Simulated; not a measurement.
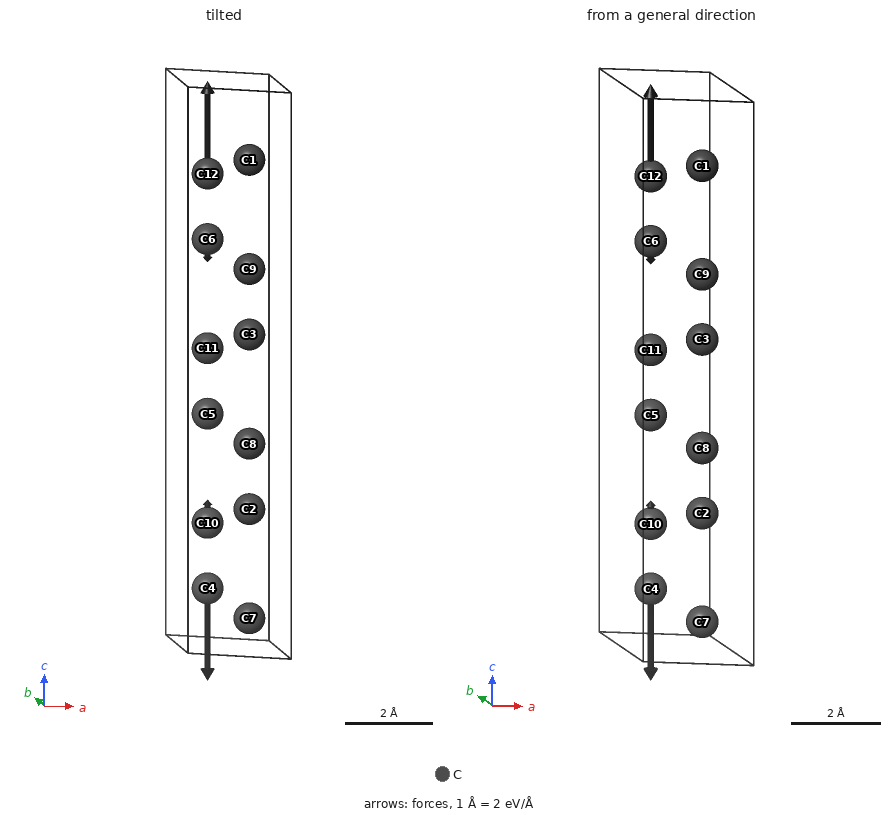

Shown here is a spheres-only view of the crystal, taken slightly off an axis and from a general direction. Atoms at the boundary of the simulation cell (the box) are drawn once for each face, edge or corner they touch. The arrows are the computed forces on the atoms.

System: C. Theory: DFT r2SCAN, scalar-relativistic, plane waves, PAW. Numerical settings: plane-wave cutoff 500 eV, k-point mesh 10×10×2, Gaussian smearing of 0.05 eV, no spin polarisation.

Q: Would an optimiser stop at this geometry?

A: No. The atoms still feel forces of up to about 3.7 eV/Å, far above a usual threshold of 0.01 to 0.03 eV/Å.

Q: Which atom is furthest from force balance?

A: C4 and C12, about 3.7 eV/Å.

It goes back to an entry, possibly a prediction, of the Crystallography Open Database. The cell was then strained or its atoms displaced on purpose. A calculation with the program used it as input.

The r2SCAN single point behind this (12 atoms in its input) took 14 s on 2 threads of Intel Xeon at 2.5 GHz (Skylake/Cascade Lake), with a peak memory of 0.5 GiB. The host was shared, so the time is rough. The program was a development build.
